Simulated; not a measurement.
# RbMnF3: which magnetic order is lowest

Wanted: the moments of RbMnF3 and the energy of each order that was tried.

Main program and level: unnamed code; PBE with U = 4 eV on Mn d; plane-wave spin-polarised DFT, collinear, PAW, self-consistent single point; PAW set soft_1.

## Step 1: The starting structure

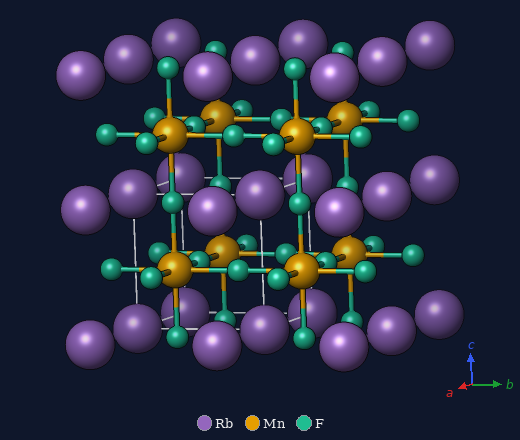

Start, viewed slightly off an axis; rubidium purple, manganese orange, fluorine teal. 2×2×2 cells are drawn. Some periodic images of atoms are drawn too.

As a file:

```cif
data_structure
_symmetry_space_group_name_H-M 'P 1'
_symmetry_Int_Tables_number 1
_cell_length_a 4.2325
_cell_length_b 4.2325
_cell_length_c 4.2325
_cell_angle_alpha 90.000
_cell_angle_beta 90.000
_cell_angle_gamma 90.000
_cell_volume 75.82
loop_
_atom_site_label
_atom_site_type_symbol
_atom_site_fract_x
_atom_site_fract_y
_atom_site_fract_z
_atom_site_occupancy
Rb1 Rb 0.00000 0.00000 0.00000 1
Mn2 Mn 0.50000 0.50000 0.50000 1
F3 F 0.50000 0.00000 0.50000 1
F4 F 0.50000 0.50000 0.00000 1
F5 F 0.00000 0.50000 0.50000 1
```

## Step 2: Order 1, typed as ferro +

The first start has every moment pointing the same way.

The input, input.yaml:

```yaml
crystal:
  lattice:
    - [4.23247214, 0.0, 0.0]
    - [0.0, 4.23247214, 0.0]
    - [0.0, 0.0, 4.23247214]
  atoms:
    - { symbol: Rb, position: [0.0, 0.0, 0.0] }
    - { symbol: Mn, position: [0.5, 0.5, 0.5], spin: 4.5 }
    - { symbol: F, position: [0.5, 0.0, 0.5] }
    - { symbol: F, position: [0.5, 0.5, 0.0] }
    - { symbol: F, position: [0.0, 0.5, 0.5] }
magnetization:
  spin_polarized: true
kpoints:
  mp_grid: { grid: [6, 6, 6] }
hamiltonian:
  xc: pbe
  hubbard:
    sites: [{ species: Mn, l: d, u_eff: 4.0 }]
    projectors: ortho-atomic
  pseudopotentials: { kind: paw, paw: { folder: soft_1 } }
scf:
  occupations: { method: fermi_dirac, width: 0.05 }
checkpoint:
  write: ground.run
  compress: false
  write_wavefunctions: false
  write_every: 100000
```

On the command line:

```
> dft run input.yaml --threads 4 --pin off --max-ram 8192MiB --backend cpu --events-out ev --progress --plain --runs-dir out
```

Numbers of over 12 decimals in the logs are rounded to 6 here.

What it wrote:

```text
Engine: dft, aarch64-unknown-linux-gnu
Pseudopotentials: kind: paw
Pseudopotential: Rb, paw, valence charge 9, recommended cutoff 420 eV (normal), soft_1/Rb.paw
Pseudopotential: Mn, paw, valence charge 15, recommended cutoff 420 eV (normal), soft_1/Mn.paw
Pseudopotential: F, paw, valence charge 7, recommended cutoff 420 eV (normal), soft_1/F.paw
Functional definition: PBE
  parameter kappa = 0.804
  parameter beta = 0.066725
  exchange = pbe_x(kappa = kappa, mu = beta*pi^2/3)
  correlation = pbe_c(beta = beta)
Crystal: 5 atoms, lattice volume = 75.820 Å³
Basis set: ecut = 420 eV, 1503 PW (Γ)
Bands: 30, of which v1, the nominal top of the filled ones, is band 23 counted from 1 (22 counted from 0)
Symmetry: 48 space group operations
Space group: Pm-3m (ITA 221), of the structure as read, at distance tolerance 4.2e-5 Å
Magnetic group: BNS 221.92 (UNI 1594), of the structure as read, at distance tolerance 4.2e-5 Å
k-points: 20 of 216
Non-local potential: Rb, projectors of the file, l = 0: 3, l = 1: 2, l = 2: 2
Non-local potential: Mn, projectors of the file, l = 0: 3, l = 1: 2, l = 2: 3, l = 3: 1
Non-local potential: F, projectors of the file, l = 0: 2, l = 1: 2, l = 2: 1
PAW form: soft (Blöchl's): semilocal exchange-correlation on the pseudo side does not see the compensation charge
PAW one-centre angular grid: Rb, 110 points (default); XC on 64 Gauss nodes
PAW one-centre angular grid: Mn, 590 points (default); XC on 64 Gauss nodes
PAW one-centre angular grid: F, 110 points (default); XC on 64 Gauss nodes
Initial density: superposition of atomic densities (chi_scale 0.1, normalization cell, long waves kept (reshape's long-wave potential 0.00 eV rms))
Starting moments: Σ|m| = 4.5 μB on 1 of 5 sites
Initial wavefunctions: pseudopotential atomic-orbital guess
Functional: x = pbe(κ = 0.804, μ = 0.219515), c = pbe(β = 0.066725)
SCF iter   1: F=—  HF=-9608.588799 eV  |F-HF|=—  |Δ(HF+E_count)|=         —  Δρ=3.94e-1 (↑1.62e-1 ↓3.94e-1)  dr2=2.19e2  dr2_m=1.24e1  M=2.306 μB ∫|m|=2.306 μB  β_m=0.30  ethr=3.10e-3  ⟨swp⟩=6.2  Hψ=5119  notcnv=0
preconditioner: auto → Kerker (q_TF=auto, 2.501 Å⁻¹)  [metal: Δε(μ)=0.008 eV  Ē_g=12.890 eV  σ=0.050 eV  W_gap=0.04  n_scr=18 (ndim 8)  ℏωp=25.2 eV  f_vac=0.003  D(μ)=11.80/eV (n_scr^D=178)]
spin=Collinear: Kerker preconditioning applied to the charge; magnetization (m = ρ↑ − ρ↓) channel mixes plain (no charge-response kernel on spin).
SCF iter   2: F=—  HF=-9595.653636 eV  |F-HF|=—  |Δ(HF+E_count)|=    1.29e1  Δρ=9.12e-2 (↑5.35e-2 ↓9.12e-2)  dr2=4.86e0  dr2_m=1.78e0  M=5.000 μB ∫|m|=5.000 μB  β_m=1.00  ethr=3.10e-3  ⟨swp⟩=4.0  Hψ=3364  notcnv=0  defer=45
preconditioner: auto → Resta (q_TF=auto, 2.501 Å⁻¹)  ε∞=4.7  [insulator: Δε(μ)=1.274 eV  Ē_g=11.935 eV  σ=0.050 eV  W_gap=1.00  n_scr=18 (ndim 8)  ℏωp=23.0 eV  f_vac=0.001  D(μ)=0.00/eV (n_scr^D=0)  ε∞_Penn≈4.7]
spin=Collinear: Resta preconditioning applied to the charge; magnetization (m = ρ↑ − ρ↓) channel mixes plain (no charge-response kernel on spin).
SCF iter   3: F=—  HF=-9594.384933 eV  |F-HF|=—  |Δ(HF+E_count)|=    1.27e0  Δρ=3.20e-2 (↑2.60e-2 ↓3.20e-2)  dr2=1.55e0  dr2_m=2.73e-2  M=5.000 μB ∫|m|=5.006 μB  β_m=1.00  ethr=3.10e-3  ⟨swp⟩=2.6  Hψ=2724  notcnv=0  defer=63
SCF iter   4: F=—  HF=-9594.716216 eV  |F-HF|=—  |Δ(HF+E_count)|=   3.31e-1  Δρ=1.74e-2 (↑1.74e-2 ↓9.17e-3)  dr2=3.31e-1  dr2_m=4.23e-2  M=5.000 μB ∫|m|=5.005 μB  β_m=0.30  ethr=3.10e-3  ⟨swp⟩=2.9  Hψ=2719  notcnv=0  defer=83
Mixer restart at iter 4: flushing history
spin-set hold released at iteration 4 (site moments contracting): the magnetisation degrees of freedom join the quasi-Newton model from the next iteration; the mixer history was flushed
SCF iter   5: F=—  HF=-9594.905349 eV  |F-HF|=—  |Δ(HF+E_count)|=   1.89e-1  Δρ=7.54e-3 (↑7.54e-3 ↓4.94e-3)  dr2=9.98e-2  dr2_m=1.23e-2  M=5.000 μB ∫|m|=5.006 μB  β_m=0.52  ethr=7.36e-4  ⟨swp⟩=2.5  Hψ=2207  notcnv=0  defer=77
SCF iter   6: F=—  HF=-9595.176502 eV  |F-HF|=—  |Δ(HF+E_count)|=   2.71e-1  Δρ=3.06e-3 (↑3.06e-3 ↓2.59e-3)  dr2=2.44e-2  dr2_m=1.34e-3  M=5.000 μB ∫|m|=5.005 μB  β_m=0.59  ethr=2.22e-4  ⟨swp⟩=2.9  Hψ=2383  notcnv=0  defer=77
SCF iter   7: F=—  HF=-9595.190018 eV  |F-HF|=—  |Δ(HF+E_count)|=   1.35e-2  Δρ=1.06e-3 (↑9.54e-4 ↓1.06e-3)  dr2=4.25e-3  dr2_m=7.91e-5  M=5.000 μB ∫|m|=5.005 μB  β_m=0.79  ethr=5.42e-5  ⟨swp⟩=2.6  Hψ=2459  notcnv=0  defer=64
SCF iter   8: F=—  HF=-9595.190185 eV  |F-HF|=—  |Δ(HF+E_count)|=   1.67e-4  Δρ=5.59e-4 (↑5.59e-4 ↓4.92e-4)  dr2=7.02e-4  dr2_m=1.34e-5  M=5.000 μB ∫|m|=5.004 μB  β_m=0.75  ethr=9.44e-6  ⟨swp⟩=2.0  Hψ=1948  notcnv=0  defer=64
SCF iter   9: F=—  HF=-9595.190070 eV  |F-HF|=—  |Δ(HF+E_count)|=   1.15e-4  Δρ=1.41e-4 (↑1.41e-4 ↓1.22e-4)  dr2=5.35e-5  dr2_m=5.40e-7  M=5.000 μB ∫|m|=5.004 μB  β_m=0.88  ethr=1.56e-6  ⟨swp⟩=2.0  Hψ=1806  notcnv=0  defer=64
SCF iter  10: F=—  HF=-9595.190072 eV  |F-HF|=—  |Δ(HF+E_count)|=   1.57e-6  Δρ=1.89e-5 (↑1.89e-5 ↓1.76e-5)  dr2=6.98e-7  dr2_m=7.99e-8  M=5.000 μB ∫|m|=5.004 μB  β_m=0.94  ethr=1.19e-7  ⟨swp⟩=2.7  Hψ=2050  notcnv=0  defer=63
SCF iter  11: F=—  HF=-9595.190073 eV  |F-HF|=—  |Δ(HF+E_count)|=   1.22e-6  Δρ=7.53e-6 (↑7.53e-6 ↓5.49e-6)  dr2=1.26e-7  dr2_m=2.55e-9  M=5.000 μB ∫|m|=5.004 μB  β_m=0.97  ethr=2.22e-10  ⟨swp⟩=3.0  Hψ=2880  notcnv=0
iter 12 met the thresholds in force, and the SCF goes on: an eigenvalue changes by 0.09 meV, over its tolerance of 0.05 meV (output.eigenvalues, Limitations)
SCF iter  12: F=-9595.190073 eV  HF=-9595.190073 eV  |F-HF|=1.07e-8  |Δ(HF+E_count)|=   1.62e-7  Δρ=1.95e-6 (↑1.95e-6 ↓1.24e-6)  dr2=5.97e-9  dr2_m=3.50e-10  M=5.000 μB ∫|m|=5.004 μB  β_m=0.98  ethr=2.22e-10  ⟨swp⟩=2.0  Hψ=2260  notcnv=0
SCF iter  13: F=-9595.190073 eV  HF=-9595.190073 eV  |F-HF|=3.77e-10  |Δ(HF+E_count)|=   6.35e-9  Δρ=5.68e-7 (↑5.58e-7 ↓5.68e-7)  dr2=6.81e-10  dr2_m=5.08e-12  M=5.000 μB ∫|m|=5.004 μB  ethr=1.33e-11  ⟨swp⟩=1.0  Hψ=3098  notcnv=0
SCF 1 converged in 13 iterations: F = -9595.190073 eV  dr2 = 6.81e-10
  greatest PAW one-centre occupation: 1.001 electrons in one spin orbital (limit 2), on the Mn atom at site 1 (counted from 0), in its partial waves of l = 1
SCF converged after 13 iterations
an eigenvalue changed by more than its tolerance at an iteration that met the thresholds in force, so the SCF went on 1 time: the last check found none over its tolerance
Magnetization: 5.0000 μB (25.0000 up, 20.0000 down)
Absolute magnetization: 5.0041 μB (∫|ρ↑−ρ↓|, with the PAW one-centre terms)
Spin contamination: 0.0040 ħ² per cell (⟨S²⟩ above its minimum at these occupations)
Per-site moments (μB) at R_I (Å): [(0.00113893, 1.234534), (4.243092, 0.872947378875), (0.051937, 0.872947378875), (0.051937, 0.872947378875), (0.051937, 0.872947378875)]
Free energy (F): -9595.190073 eV
Harris-Foulkes:  -9595.190073 eV  (|F-HF|=3.77e-10)
Internal energy: -9595.190073 eV  (E = F + TS)
E sigma→0 (E₀):  -9595.190073 eV
Fermi energy:    7.916251 eV
--- Per-component energies (eV) ---
  E_band       = -482.820676
  E_kinetic    = 1088.159083
  E_local      = -5193.660849  (includes V_loc(G=0)·N_el)
  E_nonlocal   = 921.823441
  E_hartree    = 1946.680991
  E_xc         = -462.722864
  E_vxc        = -562.832947  (∫ρ·V_xc dr)
  E_hubbard    = 0.431065  (on-site DFT+U / exact-exchange correction)
  E_vhub       = -9.541805  (the Hubbard potential's part of the band-sum identity)
  E_paw        = -4572.462925  (= ΣΔE_a)
  E_vpaw       = -620.131987  (= ΣTr[D̂ρ^β])
  E_aug_tail   = 0.002122  (compensation charges beyond the density's cutoff)
  E_ewald      = -3323.440135
  E_smearing   = -0.000000  (= −TS)
  E_closure    = 0.000000  (closes the sum)
  Σ components = -9595.190073   (vs F -9595.190073, Δ=0.00e0)
Occupation matrices written to <dir>
```

Elapsed: 3.2 s, on 4 threads of Arm Neoverse V1, shared host; peak memory 0.39 GiB; 10 s of CPU time.

Site moment by atom:

```
atom  site moment (μB)
 Rb1              0.00
 Mn2              4.24
  F3              0.05
  F4              0.05
  F5              0.05
```

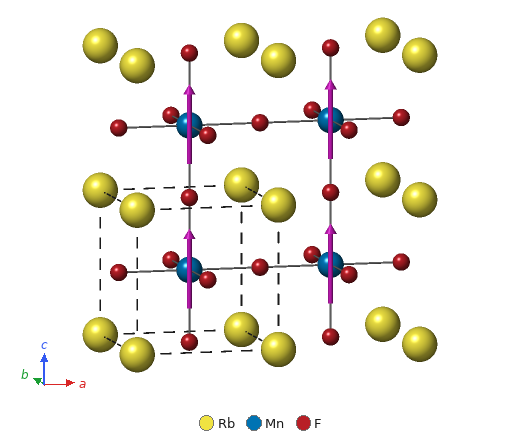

Site moment as arrows, the longest 4.24 μB. Up and down stand for the sign. Arrows give size and sign along the axis of quantisation, drawn up and down the page. 2×1×2 cells are drawn. Some periodic images of atoms are drawn too.

The run ends ferromagnetic, with moments up to 4.24 μB.

## Step 3: Order 2, typed as antiferro q=(0,0,1/2) +−

Wavevectors q are in fractions of the reciprocal vectors of the first cell as typed.

Opposed moments come next; the k mesh has the same density, so that energies compare.

The shells start from the occupation matrices of the lowest run so far, in the hope that the orders share one orbital state.

This order needs a doubled cell of 10 atoms.

The input, input.yaml:

```yaml
crystal:
  lattice:
    - [4.23247214, 0.0, 0.0]
    - [0.0, 4.23247214, 0.0]
    - [0.0, 0.0, 8.46494428]
  atoms:
    - { symbol: Rb, position: [0.0, 0.0, 0.0] }
    - { symbol: Rb, position: [0.0, 0.0, 0.5] }
    - { symbol: Mn, position: [0.5, 0.5, 0.25], spin: 4.5 }
    - { symbol: Mn, position: [0.5, 0.5, 0.75], spin: -4.5 }
    - { symbol: F, position: [0.5, 0.0, 0.25] }
    - { symbol: F, position: [0.5, 0.0, 0.75] }
    - { symbol: F, position: [0.5, 0.5, 0.0] }
    - { symbol: F, position: [0.5, 0.5, 0.5] }
    - { symbol: F, position: [0.0, 0.5, 0.25] }
    - { symbol: F, position: [0.0, 0.5, 0.75] }
magnetization:
  spin_polarized: true
kpoints:
  mp_grid: { grid: [6, 6, 3] }
hamiltonian:
  xc: pbe
  hubbard:
    occupation_matrices:
      a1_more:
        matrix:
          - [0.995, 0.0, 0.0, 0.0, 0.0]
          - [0.0, 0.998, 0.0, 0.0, 0.0]
          - [0.0, 0.0, 0.998, 0.0, 0.0]
          - [0.0, 0.0, 0.0, 0.995, 0.0]
          - [0.0, 0.0, 0.0, 0.0, 0.998]
      a1_less:
        matrix:
          - [0.0699, 0.0, 0.0, 0.0, 0.0]
          - [0.0, 0.0249, 0.0, 0.0, 0.0]
          - [0.0, 0.0, 0.0249, 0.0, 0.0]
          - [0.0, 0.0, 0.0, 0.0699, 0.0]
          - [0.0, 0.0, 0.0, 0.0, 0.0249]
    sites:
      - { site: 2, l: d, u_eff: 4.0, starting_ns: [{ spin: up, occupation_matrix: a1_more }, { spin: down, occupation_matrix: a1_less }] }
      - { site: 3, l: d, u_eff: 4.0, starting_ns: [{ spin: up, occupation_matrix: a1_less }, { spin: down, occupation_matrix: a1_more }] }
    projectors: ortho-atomic
  pseudopotentials: { kind: paw, paw: { folder: soft_1 } }
scf:
  occupations: { method: fermi_dirac, width: 0.05 }
  lower_state_search: "off"
checkpoint:
  write: ground.run
  compress: false
  write_wavefunctions: false
  write_every: 100000
```

What it wrote:

```text
[...]
Crystal: 10 atoms, lattice volume = 151.639 Å³
Basis set: ecut = 420 eV, 2965 PW (Γ)
Bands: 60, of which v1, the nominal top of the filled ones, is band 45 counted from 1 (44 counted from 0)
Symmetry: 16 space group operations
[...]
k-points: 20 of 108
[...]
Starting moments: Σ|m| = 9 μB on 2 of 10 sites
Starting magnetic order: antiferromagnet; a translation exchanges its spin sublattices: spin-degenerate at every k-point
[...]
SCF iter   1: F=—  HF=-19216.998581 eV  |F-HF|=—  |Δ(HF+E_count)|=         —  Δρ=2.96e-1 (↑2.96e-1 ↓2.96e-1)  dr2=4.27e2  dr2_m=2.32e1  M=0.000 μB ∫|m|=4.215 μB  β_m=0.30  ethr=3.10e-3  ⟨swp⟩=6.1  Hψ=4592  notcnv=0  defer=26
[...]
SCF iter  14: F=-19190.399498 eV  HF=-19190.399498 eV  |F-HF|=1.13e-10  |Δ(HF+E_count)|=   4.88e-8  Δρ=1.77e-7 (↑1.77e-7 ↓1.77e-7)  dr2=1.63e-10  dr2_m=5.24e-13  M=0.000 μB ∫|m|=9.889 μB  ethr=4.05e-11  ⟨swp⟩=1.0  Hψ=3004  notcnv=0
SCF 1 converged in 14 iterations: F = -19190.399498 eV  dr2 = 1.63e-10
[...]
SCF converged after 14 iterations
[...]
Magnetization: 0.0000 μB (45.0000 up, 45.0000 down)
Absolute magnetization: 9.8907 μB (∫|ρ↑−ρ↓|, with the PAW one-centre terms)
[...]
Per-site moments (μB) at R_I (Å): [(2.6424005025561074e-17, 1.234534), (-2.6431371045690296e-17, 1.234534), (4.235944, 0.872947378875), (-4.235944, 0.872947), (0.050661, 0.872947378875), (-0.050661, 0.872947378875), (-9.493903878587045e-17, 0.872947), (2.299713890756168e-17, 0.872947378875), (0.050661, 0.872947378875), (-0.050661, 0.872947378875)]
Free energy (F): -19190.399498 eV
[...]
Internal energy: -19190.399498 eV  (E = F + TS)
E sigma→0 (E₀):  -19190.399498 eV
Fermi energy:    8.032535 eV
[...]
--- Specified on-site occupations, and those of the state reported ---
  electrons in the specified blocks: 10.3970 specified, 10.4117 found
  site 2 (l=d) ↓: largest change of an orbital's occupation 0.0042; electrons 0.2145 specified, 0.2194 found; spectral distance 0.0042
  site 3 (l=d) ↑: largest change of an orbital's occupation 0.0042; electrons 0.2145 specified, 0.2194 found; spectral distance 0.0042
[...]
Occupation matrices written to <dir>
```

It took 7 s on 4 threads; peak memory 0.71 GiB.

Site moment by atom:

```
atom  site moment (μB)
 Rb1              0.00
 Rb2              0.00
 Mn3              4.24
 Mn4             -4.24
  F5              0.05
  F6             -0.05
  F7              0.00
  F8              0.00
  F9              0.05
 F10             -0.05
```

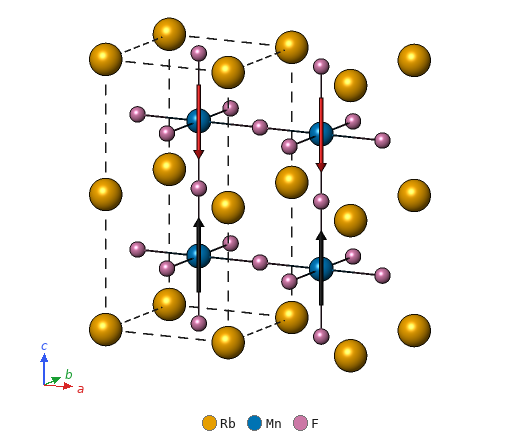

Site moment as arrows, the longest 4.24 μB. Up and down stand for the sign. Arrows give size and sign along the axis of quantisation, drawn up and down the page. The two directions have two colours. 2×1×1 cells are drawn. Some periodic images of atoms are drawn too.

The run ends antiferromagnetic, with moments up to 4.24 μB, 1.94 meV an atom below the first run in free energy.

## Step 4: Run 3 (antiferro q=(0,1/2,1/2) +−)

A self-consistent run from these starting moments shows which magnetic state they lead to.

The shells start from the occupation matrices of the lowest run so far, in the hope that the orders share one orbital state.

This order needs a doubled cell of 10 atoms.

This run holds the same structure in another cell (b 4.232 → 8.465 Å, c 8.465 → 5.986 Å, α 90.0 → 45.0°).

The input, input.yaml:

```yaml
crystal:
  lattice:
    - [4.23247214, 0.0, 0.0]
    - [0.0, 8.46494428, 0.0]
    - [0.0, 4.23247214, 4.23247214]
  atoms:
    - { symbol: Rb, position: [0.0, 0.0, 0.0] }
    - { symbol: Rb, position: [0.0, 0.5, 0.0] }
    - { symbol: Mn, position: [0.5, 0.0, 0.5], spin: 4.5 }
    - { symbol: Mn, position: [0.5, 0.5, 0.5], spin: -4.5 }
    - { symbol: F, position: [0.5, 0.75, 0.5] }
    - { symbol: F, position: [0.5, 0.25, 0.5] }
    - { symbol: F, position: [0.5, 0.25, 0.0] }
    - { symbol: F, position: [0.5, 0.75, 0.0] }
    - { symbol: F, position: [0.0, 0.0, 0.5] }
    - { symbol: F, position: [0.0, 0.5, 0.5] }
magnetization:
  spin_polarized: true
kpoints:
  mp_grid: { grid: [6, 3, 6] }
hamiltonian:
  xc: pbe
  hubbard:
    occupation_matrices:
      a1_more:
        matrix:
          - [0.9944, 0.0, 0.0, 0.0, 0.0]
          - [0.0, 0.998, 0.0, 0.0, 0.0]
          - [0.0, 0.0, 0.998, 0.0, 0.0]
          - [0.0, 0.0, 0.0, 0.995, 0.0]
          - [0.0, 0.0, 0.0, 0.0, 0.998]
      a1_less:
        matrix:
          - [0.0741, 0.0, 0.0, 0.0, 0.0]
          - [0.0, 0.0253, 0.0, 0.0, 0.0]
          - [0.0, 0.0, 0.0253, 0.0, 0.0]
          - [0.0, 0.0, 0.0, 0.0698, 0.0]
          - [0.0, 0.0, 0.0, 0.0, 0.0249]
    sites:
      - { site: 2, l: d, u_eff: 4.0, starting_ns: [{ spin: up, occupation_matrix: a1_more }, { spin: down, occupation_matrix: a1_less }] }
      - { site: 3, l: d, u_eff: 4.0, starting_ns: [{ spin: up, occupation_matrix: a1_less }, { spin: down, occupation_matrix: a1_more }] }
    projectors: ortho-atomic
  pseudopotentials: { kind: paw, paw: { folder: soft_1 } }
scf:
  occupations: { method: fermi_dirac, width: 0.05 }
  lower_state_search: "off"
checkpoint:
  write: ground.run
  compress: false
  write_wavefunctions: false
  write_every: 100000
```

What it wrote:

```text
[...]
Free energy (F): -19190.418450 eV
[...]
Internal energy: -19190.418450 eV  (E = F + TS)
E sigma→0 (E₀):  -19190.418450 eV
Fermi energy:    7.842935 eV
[...]
--- Specified on-site occupations, and those of the state reported ---
  electrons in the specified blocks: 10.4056 specified, 10.4193 found
[...]
Occupation matrices written to <dir>
[key lines of the parts left out:]
SCF converged after 12 iterations
Magnetization: 0.0000 μB (45.0000 up, 45.0000 down)
```

It took 9.4 s on 4 threads; peak memory 0.84 GiB.

Site moment by atom:

```
atom  site moment (μB)
 Rb1              0.00
 Rb2              0.00
 Mn3              4.23
 Mn4             -4.23
  F5              0.00
  F6              0.00
  F7              0.00
  F8              0.00
  F9              0.05
 F10             -0.05
```

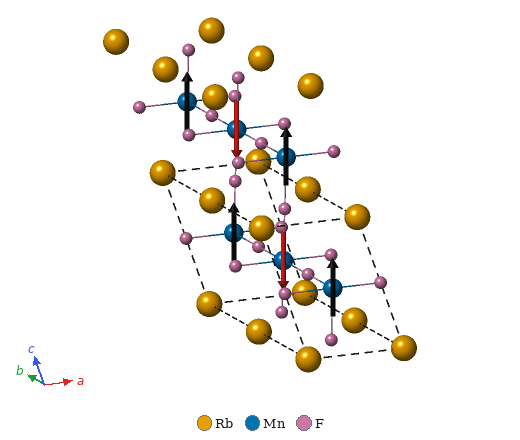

Site moment as arrows, the longest 4.23 μB. Up and down stand for the sign. Arrows give size and sign along the axis of quantisation, drawn up and down the page. The two directions have two colours. 1×1×2 cells are drawn. Some periodic images of atoms are drawn too.

The run ends antiferromagnetic, with moments up to 4.23 μB, 3.83 meV an atom below the first run in free energy.

[end of part 1 of 2]

[Logs and program files are shortened in this print: banners, set-up blocks, solver, clock and traceback lines can be left out without a mark of their own.]

[Logs are printed without paths, hosts, clocks, repeated set-up lines and the standing remarks that a program may print on its own settings, such as how far it seeks lower states.]

[Hosts, paths, dates, database ids (printed as entryN), source tags and the programs' standing remarks are cut or masked in the printed files.]

[Where a cell is said to come from a database of computed structures, the database is the Materials Project.]
